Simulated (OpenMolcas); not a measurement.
Run report: Mn⁴⁺, multiconfigurational calculation

- system: Mn⁴⁺, among 5 point charges of −2 e at 1.89 Å, trigonal bipyramid (D3h), axial distortion 1.03, whose field is part of the energies.
- method: state-averaged SS-CASPT2, IPEA shift 0.25, imaginary shift 0.1 hartree, closed shells 3s 3p correlated, active space 3 electrons in the shell 3d, basis ANO-RCC-VDZP, DKH2 scalar Hamiltonian, spin-orbit coupling by RASSI with atomic mean-field integrals (OpenMolcas)

## Results in brief

| quantity | value |
| --- | --- |
| outcome | converged |
| energy of the lowest spin-free term | −1164.86052 hartree |
| energy of the lowest spin-orbit level | −1164.86304 hartree |
| CASPT2 correlation energy | −0.2280 hartree |
| largest spread among components of a term | 129.4 cm⁻¹ |
| lowest reference weight | 0.960 |
| hardware | 1 thread of Arm Neoverse V1, 24 GiB of memory available, shared host |
| wall time | 4.1 s |

## Remarks

The components of ⁴E, which symmetry makes degenerate, are split by 129 cm⁻¹ in CASPT2. This is an artefact; the levels of such states rest on averages and are uncertain by about as much. To bear in mind: point charges lack covalency, field too small at true ligand charges.

## Input
```
&GATEWAY
Coord
1

Mn 0.0 0.0 0.0
Basis=ANO-RCC-VDZP
Group=NoSym
NoMove
AngMom=0.0 0.0 0.0
AMFI
XField
5 Angstrom 0
1.890000 0.000000 0.000000 -2.000000
-0.945000 1.636788 0.000000 -2.000000
-0.945000 -1.636788 0.000000 -2.000000
0.000000 0.000000 1.946700 -2.000000
0.000000 0.000000 -1.946700 -2.000000
&SEWARD
&RASSCF
FileOrb=start.orb
Symmetry=1
Spin=4
nActEl=3 0 0
Inactive=9
Ras2=5
CIRoot=10 10 1
SDav=10
CIMx=300
Iter=120 100
PrWF=0.3
OrbListing=Nothing
MaxOrb=0
>>> COPY $Project.JobIph JOB001
&RASSCF
FileOrb=start.orb
Symmetry=1
Spin=2
nActEl=3 0 0
Inactive=9
Ras2=5
CIRoot=40 40 1
SDav=40
CIMx=300
Iter=120 100
PrWF=0.3
OrbListing=Nothing
MaxOrb=0
>>> COPY $Project.JobIph JOB002
&RASSI
NrOfJobIphs=2 10 40
1 2 3 4 5 6 7 8 9 10
1 2 3 4 5 6 7 8 9 10 11 12 13 14 15 16 17 18 19 20 21 22 23 24 25 26 27
28 29 30 31 32 33 34 35 36 37 38 39 40
IphNames
JOB001
JOB002
EJob
SpinOrbit
DIPRint=1.0
SOCoupling=1000.0
Subsets=2
Property=9
'ANGMOM' 1 'ANGMOM' 2 'ANGMOM' 3 'MLTPL  1' 1 'MLTPL  1' 2 'MLTPL  1' 3
'AMFI' 1 'AMFI' 2 'AMFI' 3
SOProperty=3
'ANGMOM' 1 'ANGMOM' 2 'ANGMOM' 3
>>> COPY JOB001 $Project.JobIph
&CASPT2
Multistate=10 1 2 3 4 5 6 7 8 9 10
NoMult
Frozen=5
IPEA=0.25
Imaginary=0.1
MaxIter=60
WThr=0.0 0.3 0.05
PrWF=0.5
NoMix
>>> COPY JOB002 $Project.JobIph
&CASPT2
Multistate=40 1 2 3 4 5 6 7 8 9 10 11 12 13 14 15 16 17 18 19 20 21 22
23 24 25 26 27 28 29 30 31 32 33 34 35 36 37 38 39 40
NoMult
Frozen=5
IPEA=0.25
Imaginary=0.1
MaxIter=60
WThr=0.0 0.3 0.05
PrWF=0.5
NoMix
```

The file start.orb holds starting orbitals from an earlier step. A driver script formed the levels outside the program, from RASSI's spin-orbit matrix and the CASPT2 energies (for multi-state variants, the effective Hamiltonian), averaged over the components of each term or state. The log and the time are those of the CASPT2 step.

Command:
```bash
OMP_NUM_THREADS=1 MOLCAS_MEM=1689 MOLCAS_PROJECT=a pymolcas a.inp > a.log  # once for each step of the input, in one work folder
```

## Log (extracts)
```
--- CASPT2 ---
Orbital specifications:
      -----------------------

      Symmetry species                           1
                                                 a
      Frozen orbitals                            5
      Inactive orbitals                          4
      Active orbitals                            5
      Secondary orbitals                        20
      Deleted orbitals                           0
      Number of basis functions                 34
Type of calculation                        SS-CASPT2
      Fock operator                              state-specific
      IPEA shift                                 0.25
      Real shift                                 0.00
      Imaginary shift                            0.10
      The input orbitals will be transformed to quasi-canonical
Reference energy:       -1164.6325276618
      E2 (Non-variational):      -0.2282290099
      Shift correction:          -0.0000531279
      E2 (Variational):          -0.2282821378
      Total energy:           -1164.8608097997
      Residual norm:              0.0000001767
      Reference weight:           0.96770
      Contributions to the CASPT2 correlation energy
      Active & Virtual Only:         -0.0117156642
      One Inactive Excited:          -0.0999469355
      Two Inactive Excited:          -0.1165664102
Reference energy:       -1164.6325276617
      E2 (Non-variational):      -0.2276401169
      Shift correction:          -0.0000524726
      E2 (Variational):          -0.2276925895
      Total energy:           -1164.8602202511
      Residual norm:              0.0000001647
      Reference weight:           0.96789
      Contributions to the CASPT2 correlation energy
      Active & Virtual Only:         -0.0115835479
      One Inactive Excited:          -0.0995147396
      Two Inactive Excited:          -0.1165418294
::    CASPT2 Root  1     Total energy:  -1164.86080980
::    CASPT2 Root  2     Total energy:  -1164.86022025
::    CASPT2 Root  3     Total energy:  -1164.85563412
::    CASPT2 Root  4     Total energy:  -1164.85563420
::    CASPT2 Root  5     Total energy:  -1164.84823682
::    CASPT2 Root  6     Total energy:  -1164.84937171
::    CASPT2 Root  7     Total energy:  -1164.84943552
::    CASPT2 Root  8     Total energy:  -1164.77924430
::    CASPT2 Root  9     Total energy:  -1164.77924436
::    CASPT2 Root 10     Total energy:  -1164.76973491
--- CASPT2 ---
Orbital specifications:
      -----------------------

      Symmetry species                           1
                                                 a
      Frozen orbitals                            5
      Inactive orbitals                          4
      Active orbitals                            5
      Secondary orbitals                        20
      Deleted orbitals                           0
      Number of basis functions                 34
Type of calculation                        SS-CASPT2
      Fock operator                              state-specific
      IPEA shift                                 0.25
      Real shift                                 0.00
      Imaginary shift                            0.10
      The input orbitals will be transformed to quasi-canonical
Reference energy:       -1164.5358560070
      E2 (Non-variational):      -0.2389752086
      Shift correction:          -0.0000643442
      E2 (Variational):          -0.2390395527
      Total energy:           -1164.7748955598
      Residual norm:              0.0000002028
      Reference weight:           0.96473
      Contributions to the CASPT2 correlation energy
      Active & Virtual Only:         -0.0139346683
      One Inactive Excited:          -0.1057728476
      Two Inactive Excited:          -0.1192676927
Reference energy:       -1164.5358560070
      E2 (Non-variational):      -0.2389926420
      Shift correction:          -0.0000643694
      E2 (Variational):          -0.2390570114
      Total energy:           -1164.7749130184
      Residual norm:              0.0000002030
      Reference weight:           0.96473
      Contributions to the CASPT2 correlation energy
      Active & Virtual Only:         -0.0139347383
      One Inactive Excited:          -0.1057777930
      Two Inactive Excited:          -0.1192801107
::    CASPT2 Root  1     Total energy:  -1164.77489556
::    CASPT2 Root  2     Total energy:  -1164.77491302
::    CASPT2 Root  3     Total energy:  -1164.77160610
::    CASPT2 Root  4     Total energy:  -1164.77162209
::    CASPT2 Root  5     Total energy:  -1164.77144404
::    CASPT2 Root  6     Total energy:  -1164.77144424
::    CASPT2 Root  7     Total energy:  -1164.77195564
::    CASPT2 Root  8     Total energy:  -1164.76963520
::    CASPT2 Root  9     Total energy:  -1164.76960541
::    CASPT2 Root 10     Total energy:  -1164.74388601
::    CASPT2 Root 11     Total energy:  -1164.74388608
::    CASPT2 Root 12     Total energy:  -1164.74859855
::    CASPT2 Root 13     Total energy:  -1164.74524657
::    CASPT2 Root 14     Total energy:  -1164.74524687
::    CASPT2 Root 15     Total energy:  -1164.73837440
::    CASPT2 Root 16     Total energy:  -1164.73855289
::    CASPT2 Root 17     Total energy:  -1164.73373823
::    CASPT2 Root 18     Total energy:  -1164.73357316
::    CASPT2 Root 19     Total energy:  -1164.74143517
::    CASPT2 Root 20     Total energy:  -1164.74143417
::    CASPT2 Root 21     Total energy:  -1164.73268013
::    CASPT2 Root 22     Total energy:  -1164.73267079
::    CASPT2 Root 23     Total energy:  -1164.73231193
::    CASPT2 Root 24     Total energy:  -1164.74034235
::    CASPT2 Root 25     Total energy:  -1164.73203949
::    CASPT2 Root 26     Total energy:  -1164.73203976
::    CASPT2 Root 27     Total energy:  -1164.72359433
::    CASPT2 Root 28     Total energy:  -1164.72357528
::    CASPT2 Root 29     Total energy:  -1164.66276760
::    CASPT2 Root 30     Total energy:  -1164.66271652
```

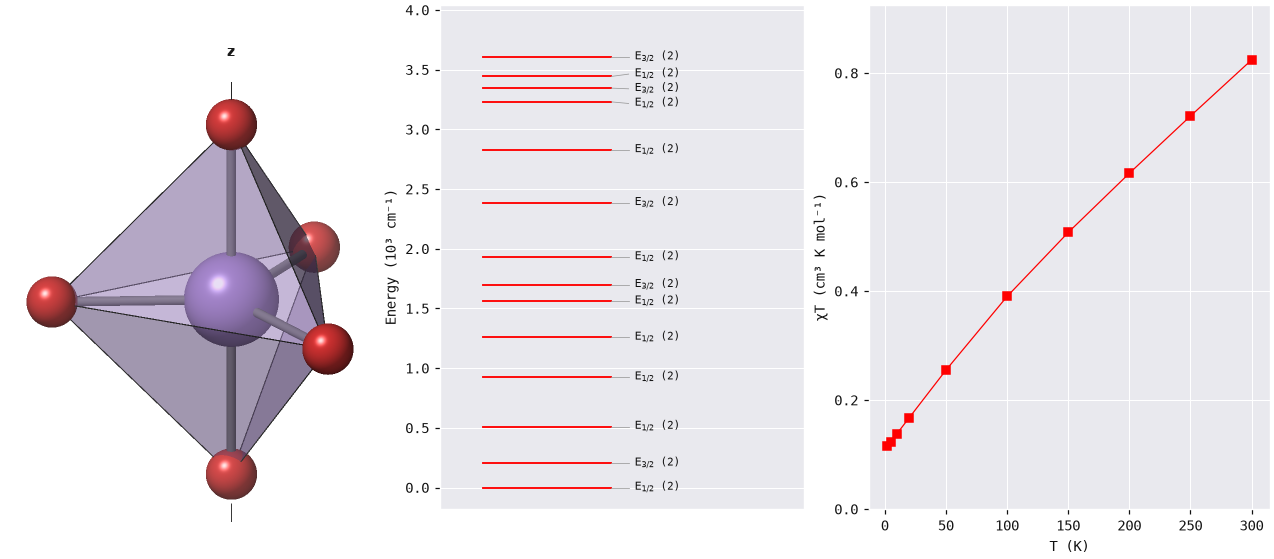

Mn⁴⁺ (3d³) among 5 point charges of −2 e at 1.89 Å, arranged as: trigonal bipyramid (D3h), axial distortion 1.03, with its levels and susceptibility. Labels give the representation in O, Td, D4 or D3 as the site allows (double group for half-integer spin) where it could be assigned and, in brackets, the degeneracy; spin-free states, where drawn, share the zero of the spin-orbit levels. Powder susceptibility by Van Vleck's formula. The ground level is E₁/₂, a Kramers doublet, 100 % from states of spin multiplicity 4. Its principal g values are 0.14, 0.14 and 1.86, easy-axis. The next level lies at 202 cm⁻¹ (E₃/₂). χT is 0.115 cm³ K mol⁻¹ at 2 K and 0.824 at 300 K, an effective moment of 2.57 μB.
